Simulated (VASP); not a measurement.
# Density of states of In₂Ni₃S₂

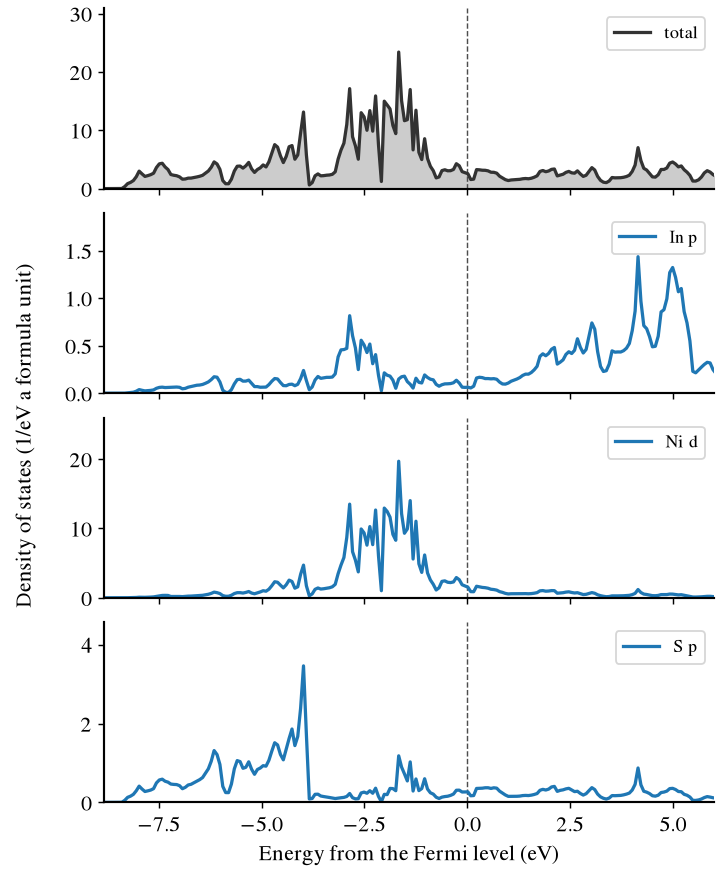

In₂Ni₃S₂, trigonal, space group R3̄m (No. 166), a = 5.367 Å and c = 13.524 Å. Calculated in VASP with the r²SCAN functional (8 × 8 × 8 k-points). The cell was relaxed with r²SCAN. Zero is the Fermi level.

At the Fermi level there are 2.7 states per eV and formula unit; within 0.3 eV of it the states are mostly Ni d (about 60 %). Free of electron–phonon enhancement, the electronic heat capacity that goes with it has γ = 6.3 mJ/(mol K²). The filled states reach without a break from zero down to about −8.3 eV and hold 44 electrons a formula unit; taken together they are mostly Ni d (about 55 %). The run's other 24 electrons a formula unit lie deeper. The run allowed for magnetic moments and ended with none. The curves by orbital and the shares of the total count only what lies inside spheres round the atoms; the rest lies between them. The run leaves out spin–orbit coupling, which for In splits and shifts bands noticeably.

Measured cost: 4.5 min on 4 MPI ranks of Intel Xeon 6975P-C (Granite Rapids), shared host (VASP, SCF and DOS, r2SCAN, spin-polarised, In2Ni3S2, 7 atoms, k-mesh 8×8×8, cutoff 400 eV).
